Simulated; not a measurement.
# Electronic density of states of CH₉ClN₆

CH₉ClN₆ in the hexagonal space group P6₃/m, a = 7.775 Å and c = 6.858 Å. Computed with LDA (a plane-wave cutoff of 420 eV and 3 × 3 × 4 k-points); the density of states was taken on 6 × 6 × 6 k-points. The curves are smoothed (Gaussian, σ = 0.1 eV). Zero is the top of the valence band.

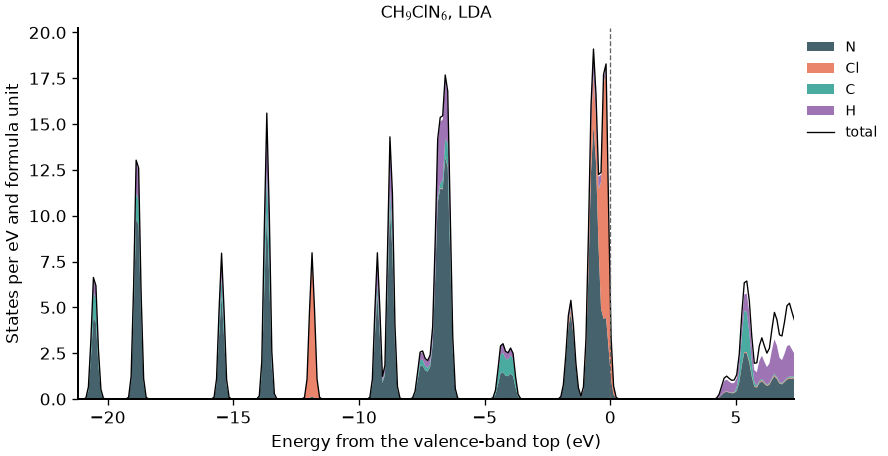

The uppermost 1 eV of the filled states is a mix of N 2p (52 %) and Cl 3p (40 %). The gap is 4.4 eV wide. On a band path, which meets the edges better than this mesh, it is 4.3 eV. The filled states in the plot form nine groups, at least 1.0 eV from each other: 16 electrons per formula unit between −1.8 and 0.0 eV (N 2p leads), 2 electrons per formula unit between −4.5 and −3.8 eV (N 2p leads), 12 electrons per formula unit between −7.7 and −6.4 eV (N 2p leads), 6 electrons per formula unit between −9.3 and −8.7 eV (N 2p leads), 2 electrons per formula unit at −11.9 eV (Cl 3s leads), 4 electrons per formula unit between −13.7 and −13.6 eV (N 2s leads), 2 electrons per formula unit between −15.6 and −15.5 eV (N 2s and N 2p lead), 4 electrons per formula unit between −18.9 and −18.8 eV (N 2s leads) and 2 electrons per formula unit between −20.6 and −20.5 eV (N 2s leads). The highest peak of filled states in the plot, at about −0.7 eV, is mainly N 2p (74 %) with Cl 3p (15 %).

LDA as a rule gives too small a gap. The run says nothing on whether this crystal structure is the stable one.

Cost of the run (SCF, bands and DOS, LDA, H9CN6Cl, 34 atoms, k-mesh 3×3×4, cutoff 420 eV, dense mesh 6×6×6): 44 s of wall time on 4 threads of AMD EPYC 7B13 (Zen 3), shared host.
